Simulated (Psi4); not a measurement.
**wB97M-V/def2-SVP run of C4H6 (methylenecyclopropane)**

Aim: the vertical ionisation energy of C4H6 (methylenecyclopropane) at wB97M-V/def2-SVP, from 2 runs. 

Program for the calculation: Psi4 1.11.

1 further run of the same task is left out (set aside as unsound or not needed).

**Experimental background.**

From NIST CCCBDB, for the gas: dipole moment 0.4 D.

The runs below are set against these values where they give the same quantity.

**1. The system as given**

The species is C4H6 (10 atoms), meant as a singlet with charge 0. As SMILES, `C=C1CC1`. Geometry: relaxed at PBE0-D4/def2-TZVP.

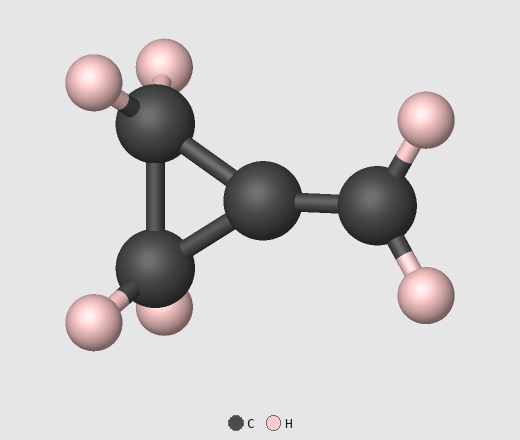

The structure, seen from a chosen angle (carbon dark grey, hydrogen pink).

**2. A single-point energy at wB97M-V/def2-SVP**

Input file input.inp:

```
memory 2.2 GB

molecule system {
  0 1
  C     -2.35563810     1.41599068    -1.56335153
  C     -0.50493482     0.30405693    -0.33508624
  C      1.05773640    -1.93608111     0.02736323
  C      1.42872744     0.44162900     1.62276451
  H     -3.37225406     0.44812965    -3.05735010
  H     -2.92338742     3.33536661    -1.12070208
  H      0.23081115    -3.57683581     0.93847579
  H      2.48786224    -2.37676524    -1.37500252
  H      3.10404524     1.57221434     1.27467696
  H      0.84705084     0.37227605     3.58819307
  units bohr
  symmetry c1
}

set basis def2-SVP
set puream true
set e_convergence 1e-09
set d_convergence 1e-08
set scf_type pk
set dft_radial_points 99
set dft_spherical_points 590

e_tot, wfn = energy("wb97m-v", return_wfn=True)
print_variables()
```

The run is started by

```
$ psi4 -n 1 input.inp input.out
```

input.out, shortened:

```text
[...]
  Running in c1 symmetry.
[...]
  Nuclear repulsion =  109.841328048220618
[...]
  Multiplicity = 1
[...]
  Nalpha       = 15
  Nbeta        = 15
[...]
    Number of basis functions: 86
[...]
   @RKS iter   1:  -155.60839110092320   -2.76551e-01   5.84478e-03 DIIS/ADIIS
[...]
   @RKS iter  11:  -155.76097668183778   -1.42109e-12   2.31582e-09 DIIS
[...]
    Orbital Energies [Eh]
    ---------------------
    Doubly Occupied:
       1A    -10.368289     2A    -10.362926     3A    -10.362834
       4A    -10.351146     5A     -0.984344     6A     -0.828926
       7A     -0.716155     8A     -0.637676     9A     -0.586374
      10A     -0.569727    11A     -0.535371    12A     -0.467356
      13A     -0.408973    14A     -0.387932    15A     -0.354255
[...]
  @RKS Final Energy:  -155.76097668183778
   => Energetics <=
    Nuclear Repulsion Energy =            109.8413280482206176
    One-Electron Energy =                -425.0931905599318839
    Two-Electron Energy =                 175.9066826016191669
    DFT Exchange-Correlation Energy =     -16.5334513891366939
    Empirical Dispersion Energy =           0.0000000000000000
    VV10 Nonlocal Energy =                  0.1176546173910013
    Total Energy =                       -155.7609766818377750
[...]
 Multipole Moments:
 ------------------------------------------------------------------------------------
     Multipole            Electronic (a.u.)      Nuclear  (a.u.)        Total (a.u.)
 ------------------------------------------------------------------------------------
 L = 1.  Multiply by 2.5417464519 to convert [e a0] to [Debye]
 Dipole X            :         -0.3049241            0.4120741            0.1071501
 Dipole Y            :          0.1840345           -0.2484925           -0.0644580
 Dipole Z            :         -0.2023105            0.2734950            0.0711844
 Magnitude           :                                                    0.1438860
[...]
```

Wall time 4.3 min (1 thread of AMD EPYC 7R43 (Zen 3), shared host); peak memory 1.4 GiB.

**3. The doublet cation at the same level**

Input file c4h6.py:

```python
import psi4

psi4.set_memory('2200 MB')
psi4.set_num_threads(1)
psi4.set_output_file('psi4.out', False)

geom = psi4.geometry("""
1 2
C
C 1 1.314463
C 2 1.458028 1 148.38186
C 2 1.457992 1 148.42113 3 -179.97703
H 1 1.084787 2 121.23259 4 -179.99495
H 1 1.084785 5 117.52188 2 -179.99236
H 3 1.085266 2 118.69947 1 -73.37819
H 3 1.085277 7 114.39593 2 -148.15507
H 4 1.085275 2 118.69993 1 -73.4053
H 4 1.085274 9 114.39247 2 -148.15121
symmetry c1
""")

psi4.set_options({
    'basis': 'def2-SVP',
    'reference': 'uks',
    'puream': True,
    'e_convergence': 1e-09,
    'd_convergence': 1e-08,
    'scf_type': 'pk',
    'dft_radial_points': 99,
    'dft_spherical_points': 590,
    'maxiter': 100,
})

e_tot = psi4.energy("wb97m-v", molecule=geom)
print('E =', round(e_tot, 9))
```

The run is started by

```
$ python c4h6.py
```

psi4.out, shortened:

```text
[...]
  Running in c1 symmetry.
[...]
  Nuclear repulsion =  109.841319143534506
[...]
  Multiplicity = 2
[...]
  Nalpha       = 15
  Nbeta        = 14
[...]
    Number of basis functions: 86
[...]
   @UKS iter   1:  -155.32733021879810    4.50891e-03   4.15928e-03 DIIS/ADIIS
[...]
   @UKS iter  15:  -155.40330195924093   -5.18980e-11   8.89955e-09 DIIS
[...]
   @S^2 Observed:                7.517784990E-01
[...]
    Orbital Energies [Eh]
    ---------------------
    Alpha Occupied:
       1A    -10.680438     2A    -10.670889     3A    -10.590417
       4A    -10.590319     5A     -1.248723     6A     -1.134781
       7A     -0.945418     8A     -0.894053     9A     -0.832924
      10A     -0.824249    11A     -0.815935    12A     -0.685215
      13A     -0.664376    14A     -0.645530    15A     -0.642114
    Alpha Virtual:
      16A     -0.191687    17A     -0.037643    18A     -0.037325
      19A     -0.026701    20A      0.010271    21A      0.012578
      22A      0.055840    23A      0.076291    24A      0.092324
      25A      0.132747    26A      0.172522    27A      0.189371
[...]
  @UKS Final Energy:  -155.40330195924093
   => Energetics <=
    Nuclear Repulsion Energy =            109.8413191435345055
    One-Electron Energy =                -417.3476002845216044
    Two-Electron Energy =                 168.3807298138546003
    DFT Exchange-Correlation Energy =     -16.3929412505177865
    Empirical Dispersion Energy =           0.0000000000000000
    VV10 Nonlocal Energy =                  0.1151906184093397
    Total Energy =                       -155.4033019592409346
[...]
 Multipole Moments:
 ------------------------------------------------------------------------------------
     Multipole            Electronic (a.u.)      Nuclear  (a.u.)        Total (a.u.)
 ------------------------------------------------------------------------------------
 L = 1.  Multiply by 2.5417464519 to convert [e a0] to [Debye]
 Dipole X            :          0.0003402           -0.0003255            0.0000147
 Dipole Y            :          0.0008407           -0.0007444            0.0000963
 Dipole Z            :         -1.3079578            0.5534917           -0.7544661
 Magnitude           :                                                    0.7544661
[...]
```

The script printed:

```text
E = -155.403301959
```

Run time: 6.8 min. Hardware: 1 thread of AMD EPYC 7R43 (Zen 3), shared host; peak memory 1.4 GiB.

**4. Results**

At wB97M-V/def2-SVP:

```
                                          quantity          value
                        singlet C4H6: total energy  -155.76098 Eh
                       singlet C4H6: dipole moment         0.37 D
                         singlet C4H6: HOMO energy       -9.64 eV
                         singlet C4H6: LUMO energy        2.47 eV
                       singlet C4H6: HOMO–LUMO gap       12.10 eV
                      doublet cation: total energy  -155.40330 Eh
doublet cation: HOMO energy (highest over α and β)      -17.43 eV
 doublet cation: LUMO energy (lowest over α and β)       -9.78 eV
                              doublet cation: ⟨S²⟩          0.752
vertical ionisation energy (to the doublet cation)       9.733 eV
```

Removing an electron at fixed nuclei costs 9.73 eV (224 kcal/mol). The negative HOMO energy of the first species, 9.64 eV, lies 0.09 eV below that difference. At wB97M-V/def2-SVP: Experiment gives 0.40 D for the dipole moment (NIST CCCBDB), so the computed value is 0.03 D (9 %) too low.
